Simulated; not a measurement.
# BSiN (triplet): PBE, r2SCAN, PBE0, B3LYP, wB97X-V over vertical spin and charge gaps and displaced geometries, cc-pVDZ

Aim: run BSiN (triplet) with these functionals over vertical spin and charge gaps and displaced geometries, and hold them against the top wave-function level at the same points.

Method: cc-pVDZ, all electrons in the functionals; program: unnamed code, Gaussian basis.

Plan: PBE, r2SCAN, PBE0, B3LYP, wB97X-V, at charge 0, triplet; charge 0, singlet; charge 0, quintet; charge 1, doublet; charge 1, quartet; displaced geometry v1; displaced geometry v2 (not every functional at every point).

24 further runs of the same task are left out: 10 that didn't finish, 14 set aside as unsound or not needed.

## Step 1: The system

The geometry is a PBE0/def2-TZVP stationary point (not a proven minimum).

3 atoms, charge 0, spin multiplicity 3.

Atoms are counted from 1 here; the program's logs count them from 0.

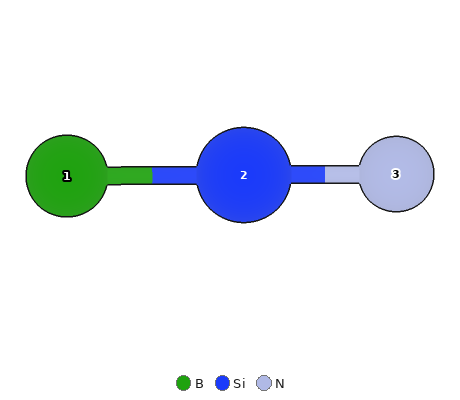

The structure; boron green, silicon blue, nitrogen light blue; atoms are numbered from 1 in the order of the file.

Coordinates:

```xyz
3
charge 0, multiplicity 3
B     0.00000    0.00000    1.77680
Si    0.00000    0.00000   -0.08550
N     0.00000    0.00000   -1.69130
```

No dispersion term is added; wB97X-V holds VV10 nonlocal correlation. B3LYP takes the VWN-RPA correlation.

The geometry shown and the zero of energy belong to the point charge 0, triplet. The yardstick, UCCSD(T), and other wave-function levels (R restricted, U unrestricted, valence and pair active spaces) come from earlier runs.

## Step 2: PBE, charge 0, triplet

File in.yaml:

```yaml
crystal:
  periodic: [false, false, false]
  atoms:
    - {symbol: B, position_ang: [0.000000, 0.000000, 1.776800]}
    - {symbol: Si, position_ang: [0.000000, 0.000000, -0.085500]}
    - {symbol: N, position_ang: [0.000000, 0.000000, -1.691300]}
basis:
  gaussian: {orbitals: cc-pVDZ}
magnetization: {spin_polarized: true, initial_magnetization: 2}
hamiltonian: {xc: {name: PBE}}
output: {orbitals: {seedname: orbitals}}
```

Command:

```console
$ dft run in.yaml --threads 1 --pin off --events-out ev --progress --plain --max-ram 2393MiB
```

Standard output, cut to the lines that bear on the results:

```text
Functional definition: PBE
  name "PBE"
  cite "Perdew, Burke & Ernzerhof, Phys. Rev. Lett. 77, 3865 (1996) doi:10.1103/PhysRevLett.77.3865"
  parent pbe
[...]
590 factors; their error is unknown
[...]
mean field -10029.66404434 eV, -368.5833552789 hartree, gradient 9.3e-6 eV, S^2 2.081930; 9 other end points of the search recorded, 0 dependent functions left out
reference -10029.66407189 eV, -368.5833562914 hartree; 14, 12 occupied and 32, 34 virtual orbitals, 590 factors
Total energy: -10029.66407189 eV, -368.5833562914 hartree
```

Wall time 5.5 s (1 thread of Arm Neoverse V2, shared host).

From the report: ⟨S²⟩ of the determinant 2.082 (pure triplet: 2.00).

## Step 3: PBE, charge 0, singlet

Changes to in.yaml since step 2:

```diff
@@ -8,3 +8,3 @@
   gaussian: {orbitals: cc-pVDZ}
-magnetization: {spin_polarized: true, initial_magnetization: 2}
+magnetization: {spin_polarized: true, initial_magnetization: 0}
 hamiltonian: {xc: {name: PBE}}
```

Launched as before.

Standard output, cut to the lines that bear on the results:

```text
Functional definition: PBE
  name "PBE"
  cite "Perdew, Burke & Ernzerhof, Phys. Rev. Lett. 77, 3865 (1996) doi:10.1103/PhysRevLett.77.3865"
  parent pbe
[...]
590 factors; their error is unknown
[...]
mean field -10029.80103702 eV, -368.5883896671 hartree, gradient 7.6e-6 eV, S^2 0.591633; 18 other end points of the search recorded, 0 dependent functions left out
reference -10029.80106318 eV, -368.5883906285 hartree; 13, 13 occupied and 33, 33 virtual orbitals, 590 factors
Total energy: -10029.80106318 eV, -368.5883906285 hartree
```

It took 8.5 s on 1 thread of Arm Neoverse V2, shared host.

From the report: ⟨S²⟩ of the determinant 0.592 (pure singlet: 0.00). The determinant is far from a pure spin state, so its energy mixes those of several spin states (harmless only where they are near-degenerate, as at dissociation).

From charge 0, triplet: -3.2 kcal/mol.

## Step 4: PBE, charge 0, quintet

Changes to in.yaml since step 3:

```diff
@@ -8,3 +8,3 @@
   gaussian: {orbitals: cc-pVDZ}
-magnetization: {spin_polarized: true, initial_magnetization: 0}
+magnetization: {spin_polarized: true, initial_magnetization: 4}
 hamiltonian: {xc: {name: PBE}}
```

Launched as before.

Standard output, cut to the lines that bear on the results:

```text
Functional definition: PBE
  name "PBE"
  cite "Perdew, Burke & Ernzerhof, Phys. Rev. Lett. 77, 3865 (1996) doi:10.1103/PhysRevLett.77.3865"
  parent pbe
[...]
590 factors; their error is unknown
[...]
mean field -10028.65165720 eV, -368.5461507380 hartree, gradient 5.8e-5 eV, S^2 6.007897; 6 other end points of the search recorded, 0 dependent functions left out
reference -10028.65168438 eV, -368.5461517368 hartree; 15, 11 occupied and 31, 35 virtual orbitals, 590 factors
Total energy: -10028.65168438 eV, -368.5461517368 hartree
```

It took 2.6 s on 1 thread of Arm Neoverse V2, shared host.

From the report: ⟨S²⟩ of the determinant 6.008 (pure quintet: 6.00).

From charge 0, triplet: +23.3 kcal/mol.

## Step 5: PBE, charge 1, doublet

Changes to in.yaml since step 4:

```diff
@@ -8,3 +8,4 @@
   gaussian: {orbitals: cc-pVDZ}
-magnetization: {spin_polarized: true, initial_magnetization: 4}
+total_charge: 1
+magnetization: {spin_polarized: true, initial_magnetization: 1}
 hamiltonian: {xc: {name: PBE}}
```

Launched as before.

Standard output, cut to the lines that bear on the results:

```text
Functional definition: PBE
  name "PBE"
  cite "Perdew, Burke & Ernzerhof, Phys. Rev. Lett. 77, 3865 (1996) doi:10.1103/PhysRevLett.77.3865"
  parent pbe
[...]
590 factors; their error is unknown
[...]
mean field -10020.62104541 eV, -368.2510311978 hartree, gradient 4.0e-6 eV, S^2 1.370283; 14 other end points of the search recorded, 0 dependent functions left out
reference -10020.62107437 eV, -368.2510322621 hartree; 13, 12 occupied and 33, 34 virtual orbitals, 590 factors
Total energy: -10020.62107437 eV, -368.2510322621 hartree
```

Run time: 7.5 s. Hardware: 1 thread of Arm Neoverse V2, shared host.

From the report: ⟨S²⟩ of the determinant 1.370 (pure doublet: 0.75). The determinant is far from a pure spin state, so its energy mixes those of several spin states (harmless only where they are near-degenerate, as at dissociation).

From charge 0, triplet: +208.5 kcal/mol.

## Step 6: PBE, charge 1, quartet

Changes to in.yaml since step 5:

```diff
@@ -9,3 +9,3 @@
 total_charge: 1
-magnetization: {spin_polarized: true, initial_magnetization: 1}
+magnetization: {spin_polarized: true, initial_magnetization: 3}
 hamiltonian: {xc: {name: PBE}}
```

The command is unchanged.

Standard output, cut to the lines that bear on the results:

```text
Functional definition: PBE
  name "PBE"
  cite "Perdew, Burke & Ernzerhof, Phys. Rev. Lett. 77, 3865 (1996) doi:10.1103/PhysRevLett.77.3865"
  parent pbe
[...]
590 factors; their error is unknown
[...]
mean field -10019.72994553 eV, -368.2182838813 hartree, gradient 9.1e-6 eV, S^2 3.755209; 11 other end points of the search recorded, 0 dependent functions left out
reference -10019.72997575 eV, -368.2182849918 hartree; 14, 11 occupied and 32, 35 virtual orbitals, 590 factors
Total energy: -10019.72997575 eV, -368.2182849918 hartree
```

It took 4.6 s on 1 thread of Arm Neoverse V2, shared host.

From the report: ⟨S²⟩ of the determinant 3.755 (pure quartet: 3.75).

From charge 0, triplet: +229.1 kcal/mol.

## Step 7: PBE, displaced geometry v1

File in.yaml:

```yaml
crystal:
  periodic: [false, false, false]
  atoms:
    - {symbol: B, position_ang: [-0.015433, -0.009008, 1.798440]}
    - {symbol: Si, position_ang: [-0.016266, -0.025151, -0.075013]}
    - {symbol: N, position_ang: [0.031698, 0.034159, -1.723427]}
basis:
  gaussian: {orbitals: cc-pVDZ}
magnetization: {spin_polarized: true, initial_magnetization: 2}
hamiltonian: {xc: {name: PBE}}
output: {orbitals: {seedname: orbitals}}
```

Launched as before.

Standard output, cut to the lines that bear on the results:

```text
Functional definition: PBE
  name "PBE"
  cite "Perdew, Burke & Ernzerhof, Phys. Rev. Lett. 77, 3865 (1996) doi:10.1103/PhysRevLett.77.3865"
  parent pbe
[...]
590 factors; their error is unknown
[...]
mean field -10029.67192133 eV, -368.5836447531 hartree, gradient 8.1e-6 eV, S^2 2.113859; 16 other end points of the search recorded, 0 dependent functions left out
reference -10029.67194866 eV, -368.5836457574 hartree; 14, 12 occupied and 32, 34 virtual orbitals, 590 factors
Total energy: -10029.67194866 eV, -368.5836457574 hartree
```

Run time: 19 s. Hardware: 1 thread of Arm Neoverse V2, shared host.

From the report: ⟨S²⟩ of the determinant 2.114 (pure triplet: 2.00).

From charge 0, triplet: -0.2 kcal/mol.

## Step 8: PBE, displaced geometry v2

File in.yaml:

```yaml
crystal:
  periodic: [false, false, false]
  atoms:
    - {symbol: B, position_ang: [0.084376, 0.005225, 1.771798]}
    - {symbol: Si, position_ang: [-0.080498, 0.013599, -0.078909]}
    - {symbol: N, position_ang: [-0.003878, -0.018825, -1.692889]}
basis:
  gaussian: {orbitals: cc-pVDZ}
magnetization: {spin_polarized: true, initial_magnetization: 2}
hamiltonian: {xc: {name: PBE}}
output: {orbitals: {seedname: orbitals}}
```

Same command.

Standard output, cut to the lines that bear on the results:

```text
Functional definition: PBE
  name "PBE"
  cite "Perdew, Burke & Ernzerhof, Phys. Rev. Lett. 77, 3865 (1996) doi:10.1103/PhysRevLett.77.3865"
  parent pbe
[...]
590 factors; their error is unknown
[...]
mean field -10029.66271875 eV, -368.5833065647 hartree, gradient 9.5e-6 eV, S^2 2.088893; 11 other end points of the search recorded, 0 dependent functions left out
reference -10029.66274629 eV, -368.5833075765 hartree; 14, 12 occupied and 32, 34 virtual orbitals, 590 factors
Total energy: -10029.66274629 eV, -368.5833075765 hartree
```

Wall time 7.5 s (1 thread of Arm Neoverse V2, shared host).

From the report: ⟨S²⟩ of the determinant 2.089 (pure triplet: 2.00).

From charge 0, triplet: 0.0 kcal/mol.

## Step 9: r2SCAN, charge 0, triplet

File in.yaml:

```yaml
crystal:
  periodic: [false, false, false]
  atoms:
    - {symbol: B, position_ang: [0.000000, 0.000000, 1.776800]}
    - {symbol: Si, position_ang: [0.000000, 0.000000, -0.085500]}
    - {symbol: N, position_ang: [0.000000, 0.000000, -1.691300]}
basis:
  gaussian: {orbitals: cc-pVDZ}
magnetization: {spin_polarized: true, initial_magnetization: 2}
hamiltonian: {xc: {name: r2SCAN}}
```

The command is unchanged.

Standard output, cut to the lines that bear on the results:

```text
Functional definition: r2SCAN
  name "r2SCAN"
  cite "Furness, Kaplan, Ning, Perdew & Sun, J. Phys. Chem. Lett. 11, 8208 (2020) doi:10.1021/acs.jpclett.0c02405"
  cite "Furness, Kaplan, Ning, Perdew & Sun, J. Phys. Chem. Lett. 11, 9248 (2020) doi:10.1021/acs.jpclett.0c03077"
  parent r2scan
[...]
590 factors; their error is unknown
[...]
mean field -10034.42537902 eV, -368.7583311011 hartree, gradient 1.2e-5 eV, S^2 2.383876; 7 other end points of the search recorded, 0 dependent functions left out
reference -10034.42538804 eV, -368.7583314327 hartree; 14, 12 occupied and 32, 34 virtual orbitals, 590 factors
Total energy: -10034.42538804 eV, -368.7583314327 hartree
```

It took 10 s on 1 thread of Arm Neoverse V2, shared host.

From the report: ⟨S²⟩ of the determinant 2.384 (pure triplet: 2.00).

## Step 10: r2SCAN, charge 0, singlet

Changes to in.yaml since step 9:

```diff
@@ -8,3 +8,3 @@
   gaussian: {orbitals: cc-pVDZ}
-magnetization: {spin_polarized: true, initial_magnetization: 2}
+magnetization: {spin_polarized: true, initial_magnetization: 0}
 hamiltonian: {xc: {name: r2SCAN}}
```

Launched as before.

Standard output, cut to the lines that bear on the results:

```text
Functional definition: r2SCAN
  name "r2SCAN"
  cite "Furness, Kaplan, Ning, Perdew & Sun, J. Phys. Chem. Lett. 11, 8208 (2020) doi:10.1021/acs.jpclett.0c02405"
  cite "Furness, Kaplan, Ning, Perdew & Sun, J. Phys. Chem. Lett. 11, 9248 (2020) doi:10.1021/acs.jpclett.0c03077"
  parent r2scan
[...]
590 factors; their error is unknown
[...]
mean field -10034.38521768 eV, -368.7568551990 hartree, gradient 1.8e-5 eV, S^2 1.014016; 21 other end points of the search recorded, 0 dependent functions left out
reference -10034.38522646 eV, -368.7568555217 hartree; 13, 13 occupied and 33, 33 virtual orbitals, 590 factors
Total energy: -10034.38522646 eV, -368.7568555217 hartree
```

Wall time 20 s (1 thread of Arm Neoverse V2, shared host).

From the report: ⟨S²⟩ of the determinant 1.014 (pure singlet: 0.00). The determinant is far from a pure spin state, so its energy mixes those of several spin states (harmless only where they are near-degenerate, as at dissociation).

From charge 0, triplet: +0.9 kcal/mol.

## Step 11: r2SCAN, charge 0, quintet

Changes to in.yaml since step 10:

```diff
@@ -8,3 +8,3 @@
   gaussian: {orbitals: cc-pVDZ}
-magnetization: {spin_polarized: true, initial_magnetization: 0}
+magnetization: {spin_polarized: true, initial_magnetization: 4}
 hamiltonian: {xc: {name: r2SCAN}}
```

Same command.

Standard output, cut to the lines that bear on the results:

```text
Functional definition: r2SCAN
  name "r2SCAN"
  cite "Furness, Kaplan, Ning, Perdew & Sun, J. Phys. Chem. Lett. 11, 8208 (2020) doi:10.1021/acs.jpclett.0c02405"
  cite "Furness, Kaplan, Ning, Perdew & Sun, J. Phys. Chem. Lett. 11, 9248 (2020) doi:10.1021/acs.jpclett.0c03077"
  parent r2scan
[...]
590 factors; their error is unknown
[...]
mean field -10033.71937645 eV, -368.7323859852 hartree, gradient 2.5e-5 eV, S^2 6.019668; 2 other end points of the search recorded, 0 dependent functions left out
reference -10033.71938566 eV, -368.7323863236 hartree; 15, 11 occupied and 31, 35 virtual orbitals, 590 factors
Total energy: -10033.71938566 eV, -368.7323863236 hartree
```

It took 3.3 s on 1 thread of Arm Neoverse V2, shared host.

From the report: ⟨S²⟩ of the determinant 6.020 (pure quintet: 6.00).

From charge 0, triplet: +16.3 kcal/mol.

## Step 12: r2SCAN, charge 1, doublet

Changes to in.yaml since step 11:

```diff
@@ -8,3 +8,4 @@
   gaussian: {orbitals: cc-pVDZ}
-magnetization: {spin_polarized: true, initial_magnetization: 4}
+total_charge: 1
+magnetization: {spin_polarized: true, initial_magnetization: 1}
 hamiltonian: {xc: {name: r2SCAN}}
```

Launched as before.

Standard output, cut to the lines that bear on the results:

```text
Functional definition: r2SCAN
  name "r2SCAN"
  cite "Furness, Kaplan, Ning, Perdew & Sun, J. Phys. Chem. Lett. 11, 8208 (2020) doi:10.1021/acs.jpclett.0c02405"
  cite "Furness, Kaplan, Ning, Perdew & Sun, J. Phys. Chem. Lett. 11, 9248 (2020) doi:10.1021/acs.jpclett.0c03077"
  parent r2scan
[...]
590 factors; their error is unknown
[...]
mean field -10025.34568513 eV, -368.4246585052 hartree, gradient 2.1e-5 eV, S^2 1.781063; 12 other end points of the search recorded, 0 dependent functions left out
reference -10025.34569505 eV, -368.4246588696 hartree; 13, 12 occupied and 33, 34 virtual orbitals, 590 factors
Total energy: -10025.34569505 eV, -368.4246588696 hartree
```

It took 16 s on 1 thread of Arm Neoverse V2, shared host.

From the report: ⟨S²⟩ of the determinant 1.781 (pure doublet: 0.75). The determinant is far from a pure spin state, so its energy mixes those of several spin states (harmless only where they are near-degenerate, as at dissociation).

From charge 0, triplet: +209.4 kcal/mol.

## Step 13: r2SCAN, charge 1, quartet

Changes to in.yaml since step 12:

```diff
@@ -9,3 +9,4 @@
 total_charge: 1
-magnetization: {spin_polarized: true, initial_magnetization: 1}
+magnetization: {spin_polarized: true, initial_magnetization: 3}
 hamiltonian: {xc: {name: r2SCAN}}
+output: {forces: true}
```

Launched as before.

Standard output:

```text
Functional definition: r2SCAN
  name "r2SCAN"
  cite "Furness, Kaplan, Ning, Perdew & Sun, J. Phys. Chem. Lett. 11, 8208 (2020) doi:10.1021/acs.jpclett.0c02405"
  cite "Furness, Kaplan, Ning, Perdew & Sun, J. Phys. Chem. Lett. 11, 9248 (2020) doi:10.1021/acs.jpclett.0c03077"
  parent r2scan
  parameter k0 = 0.174
  parameter k1 = 0.065
  parameter a1 = 4.9479
  exchange = r2scan_x(k0 = k0, k1 = k1, a1 = a1)
  correlation = r2scan_c
590 factors; their error is unknown
mean field evaluation 1: about -10007.7307 eV, gradient 5.3e1 eV
mean field evaluation 2: about -9801.5373 eV, gradient 1.4e2 eV
mean field evaluation 4: about -10023.4515 eV, gradient 1.2e1 eV
mean field evaluation 8: about -10024.6164 eV, gradient 2.0e-1 eV
mean field evaluation 16: about -10024.6101 eV, gradient 3.0e-2 eV
mean field evaluation 32: about -10007.7307 eV, gradient 5.3e1 eV
mean field evaluation 64: about -10024.2498 eV, gradient 1.2e-1 eV
mean field -10024.61015429 eV, -368.3976282454 hartree, gradient 9.9e-7 eV, S^2 3.781835; 9 other end points of the search recorded, 0 dependent functions left out
the calculation of the forces begins
reference -10024.61016414 eV, -368.3976286073 hartree; 14, 11 occupied and 32, 35 virtual orbitals, 590 factors
Total energy: -10024.61016414 eV, -368.3976286073 hartree
Atom 0 at     0.000000     0.000000     1.776800 Å, force    -0.000000    -0.000000     1.763990 eV/Å
Atom 1 at     0.000000     0.000000    -0.085500 Å, force     0.000000     0.000000     1.397169 eV/Å
Atom 2 at     0.000000     0.000000    -1.691300 Å, force     0.000000    -0.000000    -3.161159 eV/Å
Dipole moment:    -0.000000    -0.000000     0.927006 e Å
```

Run time: 10 s. Hardware: 1 thread of Arm Neoverse V2, shared host.

From the report: ⟨S²⟩ of the determinant 3.782 (pure quartet: 3.75).

From charge 0, triplet: +226.3 kcal/mol.

## Step 14: r2SCAN, displaced geometry v1

File in.yaml:

```yaml
crystal:
  periodic: [false, false, false]
  atoms:
    - {symbol: B, position_ang: [-0.015433, -0.009008, 1.798440]}
    - {symbol: Si, position_ang: [-0.016266, -0.025151, -0.075013]}
    - {symbol: N, position_ang: [0.031698, 0.034159, -1.723427]}
basis:
  gaussian: {orbitals: cc-pVDZ}
magnetization: {spin_polarized: true, initial_magnetization: 2}
hamiltonian: {xc: {name: r2SCAN}}
```

Launched as before.

Standard output, cut to the lines that bear on the results:

```text
Functional definition: r2SCAN
  name "r2SCAN"
  cite "Furness, Kaplan, Ning, Perdew & Sun, J. Phys. Chem. Lett. 11, 8208 (2020) doi:10.1021/acs.jpclett.0c02405"
  cite "Furness, Kaplan, Ning, Perdew & Sun, J. Phys. Chem. Lett. 11, 9248 (2020) doi:10.1021/acs.jpclett.0c03077"
  parent r2scan
[...]
590 factors; their error is unknown
[...]
mean field -10034.42791169 eV, -368.7584241752 hartree, gradient 9.9e-6 eV, S^2 2.451348; 8 other end points of the search recorded, 0 dependent functions left out
reference -10034.42792069 eV, -368.7584245059 hartree; 14, 12 occupied and 32, 34 virtual orbitals, 590 factors
Total energy: -10034.42792069 eV, -368.7584245059 hartree
```

It took 42 s on 1 thread of Arm Neoverse V2, shared host.

From the report: ⟨S²⟩ of the determinant 2.451 (pure triplet: 2.00).

From charge 0, triplet: -0.1 kcal/mol.

## Step 15: r2SCAN, displaced geometry v2

File in.yaml:

```yaml
crystal:
  periodic: [false, false, false]
  atoms:
    - {symbol: B, position_ang: [0.084376, 0.005225, 1.771798]}
    - {symbol: Si, position_ang: [-0.080498, 0.013599, -0.078909]}
    - {symbol: N, position_ang: [-0.003878, -0.018825, -1.692889]}
basis:
  gaussian: {orbitals: cc-pVDZ}
magnetization: {spin_polarized: true, initial_magnetization: 2}
hamiltonian: {xc: {name: r2SCAN}}
output: {forces: true}
```

Same command.

Standard output:

```text
Functional definition: r2SCAN
  name "r2SCAN"
  cite "Furness, Kaplan, Ning, Perdew & Sun, J. Phys. Chem. Lett. 11, 8208 (2020) doi:10.1021/acs.jpclett.0c02405"
  cite "Furness, Kaplan, Ning, Perdew & Sun, J. Phys. Chem. Lett. 11, 9248 (2020) doi:10.1021/acs.jpclett.0c03077"
  parent r2scan
  parameter k0 = 0.174
  parameter k1 = 0.065
  parameter a1 = 4.9479
  exchange = r2scan_x(k0 = k0, k1 = k1, a1 = a1)
  correlation = r2scan_c
590 factors; their error is unknown
mean field evaluation 1: about -10017.4084 eV, gradient 5.5e1 eV
mean field evaluation 2: about -9789.0249 eV, gradient 1.4e2 eV
mean field evaluation 4: about -10030.1464 eV, gradient 2.3e1 eV
mean field evaluation 8: about -10034.4114 eV, gradient 6.7e-1 eV
mean field evaluation 16: about -10034.4237 eV, gradient 1.3e-2 eV
mean field evaluation 32: about -10034.4237 eV, gradient 1.6e-5 eV
mean field evaluation 64: about -10034.3597 eV, gradient 1.1e-3 eV
mean field evaluation 96: about -10034.4238 eV, gradient 8.4e-3 eV
mean field evaluation 128: about -10034.3569 eV, gradient 3.1e-2 eV
mean field -10034.42367533 eV, -368.7582684917 hartree, gradient 1.1e-9 eV, S^2 2.401523; 12 other end points of the search recorded, 0 dependent functions left out
the calculation of the forces begins
reference -10034.42368436 eV, -368.7582688236 hartree; 14, 12 occupied and 32, 34 virtual orbitals, 590 factors
Total energy: -10034.42368436 eV, -368.7582688236 hartree
Atom 0 at     0.084376     0.005225     1.771798 Å, force     0.004808     0.005741     0.572937 eV/Å
Atom 1 at    -0.080498     0.013599    -0.078909 Å, force     0.026976    -0.006312    -0.125734 eV/Å
Atom 2 at    -0.003878    -0.018825    -1.692889 Å, force    -0.031784     0.000571    -0.447203 eV/Å
Dipole moment:    -0.037682     0.013601     0.590387 e Å
```

Run time: 40 s. Hardware: 1 thread of Arm Neoverse V2, shared host.

From the report: ⟨S²⟩ of the determinant 2.402 (pure triplet: 2.00).

From charge 0, triplet: 0.0 kcal/mol.

## Step 16: PBE0, charge 0, triplet

File in.yaml:

```yaml
crystal:
  periodic: [false, false, false]
  atoms:
    - {symbol: B, position_ang: [0.000000, 0.000000, 1.776800]}
    - {symbol: Si, position_ang: [0.000000, 0.000000, -0.085500]}
    - {symbol: N, position_ang: [0.000000, 0.000000, -1.691300]}
basis:
  gaussian: {orbitals: cc-pVDZ}
magnetization: {spin_polarized: true, initial_magnetization: 2}
hamiltonian: {xc: {name: PBE0}}
output: {orbitals: {seedname: orbitals}}
```

The command is unchanged.

Standard output, cut to the lines that bear on the results:

```text
Functional definition: PBE0
  name "PBE0"
  cite "Adamo & Barone, J. Chem. Phys. 110, 6158 (1999) doi:10.1063/1.478522"
  cite "Perdew, Burke & Ernzerhof, Phys. Rev. Lett. 77, 3865 (1996) doi:10.1103/PhysRevLett.77.3865"
  parent pbe
[...]
454 factors; integrals over basis functions are off by at most 1.1e-3 eV
[...]
mean field -10030.02551840 eV, -368.5966392059 hartree, gradient 2.8e-5 eV, S^2 2.452225; 6 other end points of the search recorded, 0 dependent functions left out
reference -10030.02553902 eV, -368.5966399635 hartree; 14, 12 occupied and 32, 34 virtual orbitals, 454 factors
Total energy: -10030.02553902 eV, -368.5966399635 hartree
```

It took 3.6 s on 1 thread of Arm Neoverse V2, shared host.

From the report: ⟨S²⟩ of the determinant 2.452 (pure triplet: 2.00).

[end of part 1 of 3]
